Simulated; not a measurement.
# Vibrational spectrum of crystalline K

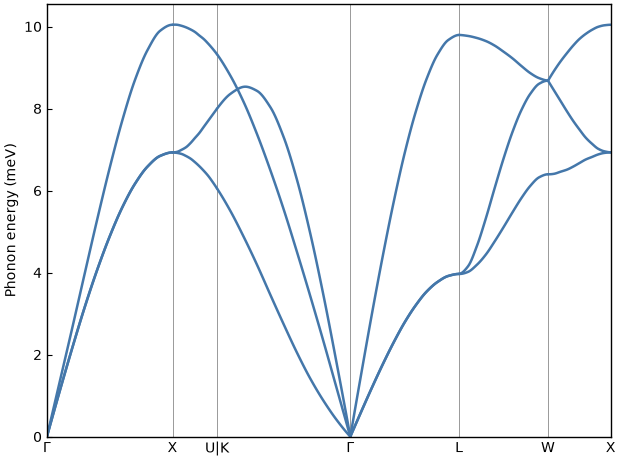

K (space group Fm3̄m, No. 225), a = 6.579 Å. The phonons were computed with PBEsol from force constants that density-functional perturbation theory gave on 4 × 4 × 4 wavevectors, at the computed lattice constants.

One atom in the primitive cell leaves just the three acoustic branches. On the lines shown the spectrum ends at 10.0 meV, at X. Along Γ–X, for example, the two lowest branches coincide: they are the transverse acoustic pair, which reaches 6.9 meV at X. The slopes of the acoustic branches next to Γ give speeds of sound towards X of 1.7 km/s for the two transverse waves and 2.1 km/s for the longitudinal one.

| point | frequencies (meV) |
| --- | --- |
| Γ | 0.0 (3×) |
| X | 6.9 (2×), 10.0 |
| U, K | 6.1, 8.0, 9.3 |
| L | 4.0 (2×), 9.8 |
| W | 6.4, 8.7 (2×) |

K normally takes another structure (Im3̄m).

The underlying crystal structure is not the ambient form of K, or its cell was measured under non-ambient conditions.

Cost of the run (DFPT phonons, PBEsol, K, 1 atom, k-mesh 12×12×12, cutoff 420 eV, q-mesh 4×4×4): 92 s of wall time on 4 threads of Arm Neoverse V1, shared host.
